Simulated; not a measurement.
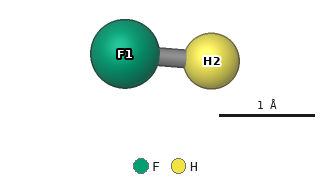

Fig. 1: The input geometry (ball-and-stick view, seen at a tilt; atoms are numbered from 1 in the order of the input). Bond lengths as drawn: F–H 0.92 Å.

Geometry relaxation of HF

- system: HF
- method: RKS PBE0-D4/def2-TZVP

Figures and captions count atoms from 1; the log counts them from 0 in places.

Log
```
Functional definition: PBE0
  name "PBE0"
  cite "Adamo & Barone, J. Chem. Phys. 110, 6158 (1999) doi:10.1063/1.478522"
  cite "Perdew, Burke & Ernzerhof, Phys. Rev. Lett. 77, 3865 (1996) doi:10.1103/PhysRevLett.77.3865"
  parent pbe
  parameter a = 0.25
  parameter kappa = 0.804
  parameter beta = 0.06672455060314922
  exchange = (1 - a)*pbe_x(kappa = kappa, mu = beta*pi^2/3) + a*exact_x
  correlation = pbe_c(beta = beta)
200 factors; their error is unknown
mean field evaluation 1: about -2730.4216 eV, gradient 3.2e1 eV
mean field evaluation 2: about -2729.1512 eV, gradient 4.5e1 eV
mean field evaluation 4: about -2731.7884 eV, gradient 1.2e-1 eV
mean field evaluation 8: about -2731.8011 eV, gradient 1.2e-2 eV
mean field -2731.80106479 eV, -100.3918374498 hartree, gradient 6.9e-6 eV, S^2 0.000000; 0 other end points of the search recorded, 0 dependent functions left out
the calculation of the forces begins
reference -2731.80107330 eV, -100.3918377624 hartree; 5, 5 occupied and 32, 32 virtual orbitals, 200 factors
relax step   1: F+E_penalty+E_count = -2731.80257959 eV  Δ(F+E_penalty+E_count) = +0.000e0 eV  max|allowed force component| = 2.639e-1 eV/Å  Δτ_max = 0.0000 Å  (21 SCF iters, accepted)
these checks for a lower state are left out or cut short: starts, cluster_reference, orbital_swaps, neighbouring_geometries, increment
200 factors; their error is unknown
mean field evaluation 16: about -2731.7890 eV, gradient 1.7e-4 eV
mean field -2731.80167372 eV, -100.3918598276 hartree, gradient 2.5e-5 eV, S^2 0.000000; 0 other end points of the search recorded, 0 dependent functions left out
the calculation of the forces begins
reference -2731.80168217 eV, -100.3918601382 hartree; 5, 5 occupied and 32, 32 virtual orbitals, 200 factors
relax step   2: F+E_penalty+E_count = -2731.80318732 eV  Δ(F+E_penalty+E_count) = -6.077e-4 eV  max|allowed force component| = 5.388e-2 eV/Å  Δτ_max = 0.0018 Å  (25 SCF iters, accepted)
these checks for a lower state are left out or cut short: starts, cluster_reference, orbital_swaps, neighbouring_geometries, increment
200 factors; their error is unknown
mean field -2731.80169997 eV, -100.3918607921 hartree, gradient 2.5e-5 eV, S^2 0.000000; 0 other end points of the search recorded, 0 dependent functions left out
the calculation of the forces begins
reference -2731.80170840 eV, -100.3918611022 hartree; 5, 5 occupied and 32, 32 virtual orbitals, 200 factors
relax step   3: F+E_penalty+E_count = -2731.80321326 eV  Δ(F+E_penalty+E_count) = -2.594e-5 eV  max|allowed force component| = 6.425e-4 eV/Å  Δτ_max = 0.0005 Å  (25 SCF iters, accepted)
200 factors; their error is unknown
mean field evaluation 32: about -2731.7890 eV, gradient 2.0e-5 eV
```

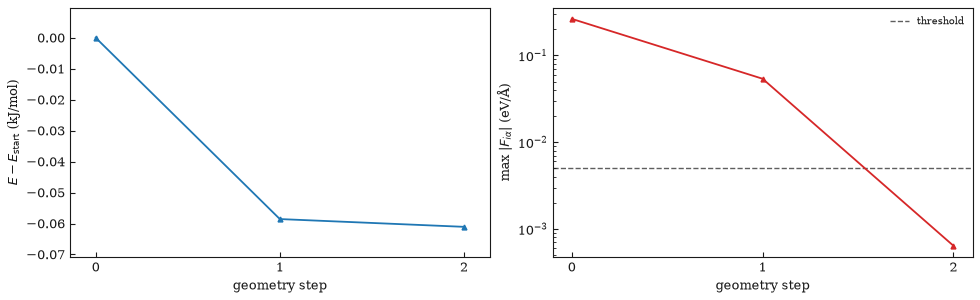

Fig. 2: Progress of the relaxation, step by step (the first geometry is step 0 here and step 1 in the log). The atoms keep their places after the best rigid fit (all moves are under 0.005 Å). Among the contacts that change: F1–H2 0.925 → 0.920 Å. The energy falls by 0.06 kJ/mol in 2 geometry steps. The largest force component goes from 0.26 to 0.00064 eV/Å. (Atoms are counted from 1 in the order of the input.)

```
mean field -2731.80169997 eV, -100.3918607921 hartree, gradient 2.5e-5 eV, S^2 0.000000; 1 other end points of the search recorded, 0 dependent functions left out
the calculation of the forces begins
reference -2731.80170840 eV, -100.3918611022 hartree; 5, 5 occupied and 32, 32 virtual orbitals, 200 factors
Total energy: -2731.80322169 eV, -100.3919167146 hartree
Atom 0 at     1.010672     0.214299     1.115726 Å, force     0.000102    -0.000642    -0.000150 eV/Å
Atom 1 at     0.869768     1.099546     1.322994 Å, force    -0.000102     0.000642     0.000150 eV/Å
Dipole moment:    -0.061386     0.385662     0.090297 e Å
```

Trajectory as extended XYZ (Å, eV, eV/Å), 3 frames, from step=1 to step=3
```
2
Properties=species:S:1:pos:R:3:forces:R:3 step=1 energy=-2731.80258
F     1.0110    0.2121    1.1152   -0.0420   0.2639   0.0618
H     0.8694    1.1018    1.3235    0.0420  -0.2639  -0.0618
2
Properties=species:S:1:pos:R:3:forces:R:3 step=2 energy=-2731.80319
F     1.0107    0.2138    1.1156   -0.0086   0.0539   0.0126
H     0.8697    1.1000    1.3231    0.0086  -0.0539  -0.0126
2
Properties=species:S:1:pos:R:3:forces:R:3 step=3 energy=-2731.80321
F     1.0107    0.2143    1.1157    0.0001  -0.0006  -0.0001
H     0.8698    1.0995    1.3230   -0.0001   0.0006   0.0001
```

The run was set up as follows.

The input
```yaml
crystal:
  periodic: [false, false, false]
  atoms:
    - {symbol: F, position_ang: [1.011025, 0.212083, 1.115207]}
    - {symbol: H, position_ang: [0.869415, 1.101762, 1.323513]}
basis:
  gaussian: {orbitals: def2-TZVP}
hamiltonian: {xc: pbe0, dispersion: d4}
relax: {f_tol: 0.005, max_steps: 200}
```

Command:
```bash
dft run in.yaml --threads 4 --pin off --events-out ev --progress --plain --max-ram 9574MiB
```

Key numbers

```csv
quantity,value
outcome,converged
total energy,−2731.8032 eV
mean-field energy,−2731.8017 eV
dispersion energy,−0.0015 eV
SCF solution under orbital rotations,stable
largest force (length of the vector) at the end,0.001 eV/Å
dipole moment,1.93 D
hardware,"4 threads of Arm Neoverse V2, 23 GiB of memory available, shared host"
peak memory,0.38 GiB
```

Cost: the PBE0-D4/def2-TZVP relaxation behind this (2 atoms in its input) took 0.4 s of wall time on 4 threads of Arm Neoverse V2. The machine was shared with other jobs. The program was a development build.
